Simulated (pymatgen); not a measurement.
# Fe₂CoSe₄: powder lines when the lattice is scaled

Fe₂CoSe₄ in the monoclinic space group C2/m; a = 12.195 Å, b = 3.474 Å, c = 6.088 Å and β = 117.1° (computed by DFT). Kinematic patterns for X-rays of 0.4138 Å, computed for this cell and for copies with all axes scaled by −1.0 % and +2.0 %.

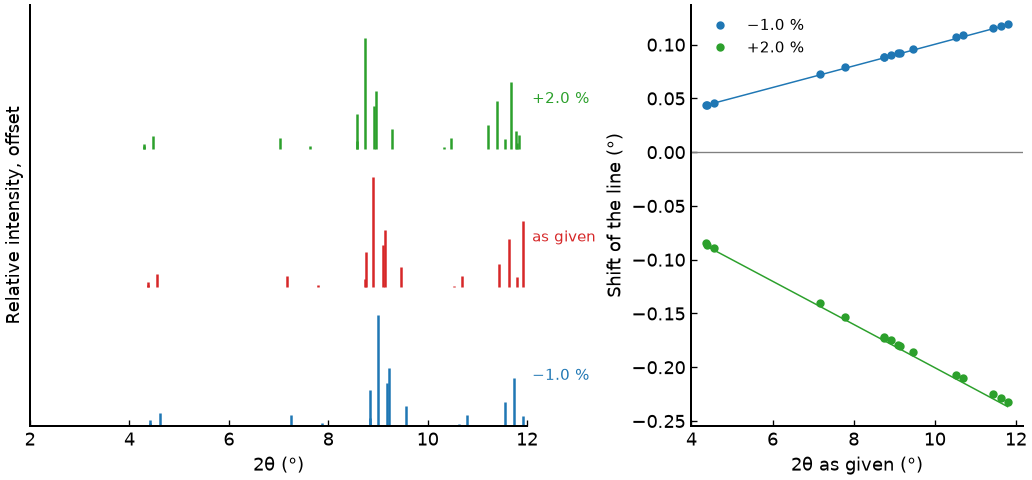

When every axis grows by 2.0 %, (200) at 4.37° moves by −0.08° and (601̄) at 11.79° by −0.23°. Differentiating Bragg's law gives Δ(2θ) = −2 tan θ · Δd/d (the curves on the right), so the same strain shifts lines at high angles most. That's why lattice constants are best taken from them. The run says nothing on whether this crystal structure is the stable one.

Wall times of the underlying runs (pymatgen, X-ray powder pattern, Fe2CoSe4): 3 runs, 1.3 s each, on 1 thread of Arm Neoverse V1, shared host.
